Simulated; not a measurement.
# H_i (bond centre, by C) in SiC (P6_3mc), charge 0, part 2 of 2

Wanted: the geometry of H_i (bond centre, by C) at charge 0 in SiC (P6_3mc), and the states that it brings. We take a cell of 108 host atoms with 1 H put in.

Plane-wave PAW DFT, r2SCAN; relaxation and single points of a defect supercell.

So far. Step 2 (Geometry, r2SCAN): Among the bonds that opened: Si89–C59 1.89 to 2.80 Å.

## 3. Levels and charges at this geometry

Level of this step: plane-wave PAW DFT, r2SCAN; single point of a neutral defect supercell on the structure relaxed with r2SCAN; PAW set soft_1.

Defect states can disperse in a cell of this size, so the energy is taken again at a 2×2×2 shifted mesh, on the relaxed structure. This run also reports how far each state near the gap is spread, and the spin density at the nuclei.

The sampling is now a 2×2×2 shifted mesh.

Contents of q0_M1.point/input.yaml:

```yaml
crystal:
  checkpoint: "../q0_M1.relax.run"
  host: checkpoint
basis:
  ecutwfc: 500
  xc_grid: 2
hamiltonian:
  xc: r2scan
  pseudopotentials: { kind: paw, paw: { folder: soft_1 } }
kpoints:
  mp_grid: { grid: [2, 2, 2], shift: [0.5, 0.5, 0.5] }
magnetization:
  spin_polarized: true
  initial_magnetization: 1
  spin_locking: { lock_magnetization: hard }
scf:
  occupations: { method: fermi_dirac, width: 0.01 }
  max_iter: 80
output:
  forces: true
  eigenvalues: true
  charged_corrections:
    epsilon: [7.09, 7.09, 7.35]
    static_epsilon: [10.43, 10.43, 10.95]
    defect_position: [0.611111, 0.388889, 0.520626]
  eigenstates: { localisation: true }
  populations: true
  efg: {}
checkpoint:
  read: "../q0_M1.relax.run"
  write: "../q0_M1.point.run"
  compress: false
  write_wavefunctions: false
  write_every: 100000
```

Started as:

```
dft run input.yaml --threads 8 --pin off --max-ram 15073MiB --backend cpu --events-out ev --progress --plain --runs-dir out
```

Numbers of over 12 decimals in the logs are rounded to 6 here.

The log of the run:

```text
[...]
crystal.checkpoint: the structure is that of <dir>, a `relax` run, at its step 10: its result, under r2scan at a charge of 0 e; 109 atoms read, 0 with a starting moment; crystal.structure_sha256 for this input is
[...]
Crystal: 109 atoms, lattice volume = 1116.095 Å³
Basis set: ecut = 500 eV, 28399 PW (Γ), exchange–correlation on 144×144×240 points (8 copies of the dense FFT grid, shifted against one another)
Bands: 326, of which v1, the nominal top of the filled ones, is band 217 counted from 1 (216 counted from 0)
Symmetry: 1 space group operations
[...]
k-points: 4 of 8 (time reversal used)
[...]
Stability of the state it starts from, as read at its close in the collinear treatment: not read, because the mixer in use, unlike msr1, does not test its closes by its own steps (another_mixer); its run was given moments
Starting moments: Σ|m| = 1 μB on 109 of 109 sites; this step starts from the density that it was given
[...]
SCF iter  11: F=-48144.658125 eV  HF=-48144.658125 eV  |F-HF|=3.93e-10  |Δ(HF+E_count)|=   3.83e-9  Δρ=2.82e-7 (↑2.82e-7 ↓2.77e-7)  dr2=2.33e-9  dr2_τ=1.46e-11  dr2_m=4.60e-11  M=1.000 μB ∫|m|=1.132 μB  ethr=2.32e-12  ⟨swp⟩=3.0  Hψ=5558  notcnv=0
SCF 1 converged in 11 iterations: F = -48144.658125 eV  dr2 = 2.33e-9
[...]
this state was not tested for a lower state beside it, because the mixer in use, unlike msr1, does not test its closes by its own steps (another_mixer; see scf.mixing.algorithm and scf.lower_state_search)
SCF converged after 11 iterations
Magnetization: 1.0000 μB (217.0000 up, 216.0000 down)
Absolute magnetization: 1.1362 μB (∫|ρ↑−ρ↓|, with the PAW one-centre terms)
[...]
Per-site moments (μB) at R_I (Å): [(0.000190476, 0.775901), (0.000288934, 0.776102), (0.000451812, 0.776865), [... 106 left out ...]
Free energy (F): -48144.658125 eV
[...]
Internal energy: -48144.658125 eV  (E = F + TS)
E sigma→0 (E₀):  -48144.658125 eV
Fermi energy:    11.552980 (↑ 11.604042, ↓ 10.648323) eV
[...]
--- Forces (eV/Å), atoms counted from 1 ---
  atom   1  Si     0.04412853    -0.02322007     0.04081715
  atom   2  Si    -0.03639562     0.02299899     0.03835354
  [... 44 atoms left out ...]
  atom  47  C      0.04876808     0.04433730    -0.06613854
  [... 2 atoms left out ...]
  atom  50  Si    -0.05528403     0.03650112     0.02917007
  atom  51  Si     0.04579211    -0.02608024     0.05535983
  [... 1 atom left out ...]
  atom  53  Si     0.01512699    -0.01706198     0.01539585
  [... 5 atoms left out ...]
  atom  59  C     -0.04578343     0.02629407    -0.01691526
  [... 29 atoms left out ...]
  atom  89  Si     0.06408600    -0.03833946     0.04090648
  [... 2 atoms left out ...]
  atom  92  C      0.11052716    -0.06007190    -0.04329409
  [... 2 atoms left out ...]
  atom  95  C     -0.00032571    -0.06920628    -0.07236255
  [... 5 atoms left out ...]
  atom 101  Si     0.02468314    -0.00812546     0.01440061
  [... 7 atoms left out ...]
  atom 109  H     -0.00402936     0.00136997     0.00708106
  max |Σ_I F_I| component: 6.17e-2 eV/Å
--- PAW observables at the nuclei: V_zz in 10²¹ V/m², potentials from the cell's mean, atoms counted from 1 ---
  [... 92 lines on atoms farther from the defect left out ...]
  atom  47  C  V_zz =    +0.706978   η = 0.0957   by run symmetry: allowed
            electrostatic potential = -418.493894 V   contact ρ = 865.674213 e/Å³   contact ρ_s (e/Å³): all electrons +0.185469, valence +0.190782
  [... 4 lines on atoms farther from the defect left out ...]
  atom  50  Si V_zz =    +0.434686   η = 0.7980   by run symmetry: allowed
[...]
atom  51  Si V_zz =    -0.673484   η = 0.3885   by run symmetry: allowed
[...]
atom  53  Si V_zz =    -0.605919   η = 0.8681   by run symmetry: allowed
[...]
atom  59  C  V_zz =    +1.908871   η = 0.0806   by run symmetry: allowed
[...]
atom  89  Si V_zz =    +3.766140   η = 0.0596   by run symmetry: allowed
[...]
atom  92  C  V_zz =    +0.412331   η = 0.6309   by run symmetry: allowed
[...]
atom  95  C  V_zz =    +0.705199   η = 0.0878   by run symmetry: allowed
[...]
atom 101  Si V_zz =    -0.611003   η = 0.8713   by run symmetry: allowed
[...]
atom 109  H  V_zz =    +3.824398   η = 0.0230   by run symmetry: allowed
[...]
--- Band table (eV; the first three rows and the last of 8) ---
[...]
[... further k-points left out ...]
--- Löwdin populations: 109 sites ---
  site symbol       q [e]    m [muB]
     0     Si      2.9321     0.0010
     1     Si      2.9335     0.0006
  [... 44 atoms left out ...]
    46      C      4.9722     0.0228
  [... 2 atoms left out ...]
    49     Si      2.9346     0.0187
    50     Si      2.9275     0.0050
  [... 1 atom left out ...]
    52     Si      2.9306     0.0041
  [... 5 atoms left out ...]
    58      C      4.8750     0.0369
  [... 29 atoms left out ...]
    88     Si      3.1237     0.4468
  [... 2 atoms left out ...]
    91      C      4.9714    -0.0041
  [... 2 atoms left out ...]
    94      C      4.9720     0.0228
  [... 5 atoms left out ...]
   100     Si      2.9304     0.0041
  [... 7 atoms left out ...]
   108      H      0.8680    -0.0030
  spilling = 0.010332 (of n_electrons = 433.000000)
```

Elapsed: 4.6 min, on 8 threads of Arm Neoverse V1, shared host; peak memory 11 GiB; 36 min of CPU time.

Under r2SCAN at a 2×2×2 shifted mesh the largest force component on this structure is 0.11 eV/Å, so it isn't at rest in these settings.

From eigenstates.tsv, first k-point; energies on the run's zero. The participation number counts the atoms that a state is spread over, of 109; bands count from 0.

```csv
spin,band,energy (eV),occupation,participation,largest share on,share
down,210,8.647,1.00,83.7,C45,0.02
down,211,8.770,1.00,73.9,C20,0.02
down,212,8.908,1.00,74.8,C43,0.03
down,213,8.920,1.00,73.2,C57,0.02
down,214,9.002,1.00,82.2,C36,0.02
down,215,9.121,1.00,81.3,C33,0.02
down,216,12.075,0.00,41.1,Si89,0.11
down,217,12.264,0.00,91.4,Si52,0.02
down,218,12.421,0.00,72.6,Si89,0.03
down,219,12.583,0.00,89.5,Si63,0.02
down,220,12.735,0.00,100.9,Si89,0.02
up,211,8.759,1.00,73.8,C32,0.02
up,212,8.900,1.00,74.7,C43,0.03
up,213,8.913,1.00,73.3,C60,0.02
up,214,8.994,1.00,81.3,C79,0.02
up,215,9.114,1.00,81.0,C33,0.02
up,216,11.160,1.00,11.9,Si89,0.25
up,217,12.255,0.00,93.0,Si52,0.02
up,218,12.348,0.00,72.1,Si28,0.03
up,219,12.566,0.00,91.8,Si63,0.02
up,220,12.681,0.00,88.3,Si3,0.02
up,221,12.937,0.00,99.7,Si89,0.02
```

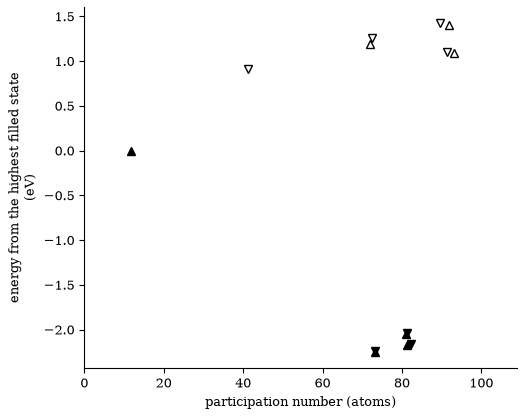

States next to the filling edge at the first k-point: energy against spread. Filled marks are occupied, open marks empty; triangles up and down are the spins.

Under r2SCAN at the first k-point of a 2×2×2 shifted mesh, the highest filled state is spin up, spread over 12 of 109 atoms, and the lowest empty one, 0.91 eV above it, is spin down, spread over 41 of 109 atoms.

Löwdin populations of the atoms near the centre, and their excess over far atoms of the same element, which can also hold differences between inequivalent host sites (the log counts sites from 0):

```csv
atom,distance from the centre (Å),electrons,excess
H109,0.18,0.868,-
C59,1.21,4.875,-0.103
Si89,1.59,3.124,0.182
C47,2.41,4.972,-0.006
C95,2.42,4.972,-0.006
Si53,2.43,2.931,-0.011
Si101,2.43,2.930,-0.011
C92,2.45,4.971,-0.007
```

The largest moments in the atoms' spheres: Si89 0.07, C23 0.02, C71 0.02, C47 0.01, C95 0.01, C83 0.01 μB.

Contact couplings A = (2/3) μ0 ge μB gN μN ρs / (2S h), for each element's most abundant magnetic isotope:

```csv
atom,isotope,distance from the centre (Å),contact spin density (e/Å³),A (MHz)
Si89,29Si,1.59,1.59,-208.9
Si50,29Si,2.96,0.367,-48.3
C59,13C,1.21,0.228,37.9
C23,13C,3.91,0.227,37.9
C71,13C,3.92,0.227,37.9
C47,13C,2.41,0.185,30.9
C95,13C,2.42,0.185,30.8
Si62,29Si,4.81,0.198,-26.1
Si14,29Si,4.80,0.198,-26.1
C83,13C,4.47,0.152,25.3
```

From the caveats of place-levels on the r2SCAN run of this state at a 2×2×2 shifted mesh, each cut to its opening words:

- charge 0 (1 μB): flagged: stability check not made

## 4. What came out

```json
{
  "charge": "0",
  "total moment": "1.00 μB, locked in the input",
  "energy gained in the first finished relaxation of this state as set up": "11.69 eV, from the start as set up",
  "largest displacement from the places given at the start": "0.65 Å",
  "neighbours of H109": "C 1.08, Si 1.73, Si 2.28, Si 2.39, Si 2.40, C 2.46, C 2.46 Å",
  "highest filled state at the first k-point": "spin up, spread over 12 of 109 atoms",
  "lowest empty state at the first k-point": "0.91 eV above it, spin down, spread over 41 of 109 atoms",
  "largest contact hyperfine coupling": "-209 MHz (29Si, Si89)"
}
```

In words: At charge 0 the cell relaxes by 11.69 eV from its start (a figure that depends in part on that start) in its first finished relaxation; after the last one (r2SCAN) atoms stand up to 0.65 Å from the places given at the start; at the first k-point the highest filled state is spread over 12 of 109 atoms and the lowest empty one lies 0.91 eV above it. place-levels (r2SCAN) holds charge 0 at 1 μB, and puts (+1/0) at 2.06 eV and (0/−1) at 2.47 eV above the valence top, with a gap of 2.37 eV. The energy fell by 11.693 eV from the randomly displaced start; against the sites as typed, Si89 ends farthest off, by 0.65 Å, once the mean shift is taken out. Keep in mind: r2SCAN makes the gap too small and tends to spread out bound carriers; force components of up to 0.11 eV/Å remain in a run at the final settings.

[Logs are printed without paths, hosts, clocks, repeated set-up lines and the standing remarks that a program may print on its own settings, such as how far it seeks lower states.]

[Hosts, paths, dates, database ids (printed as entryN), source tags and the programs' standing remarks are cut or masked in the printed files.]

[A defect's name tells the site on which it was built; relaxed atoms can leave that site.]

[For some hosts the program warned that the k-mesh of the response run may be too coarse for force constants and the static dielectric constant; such warnings are not shown here.]
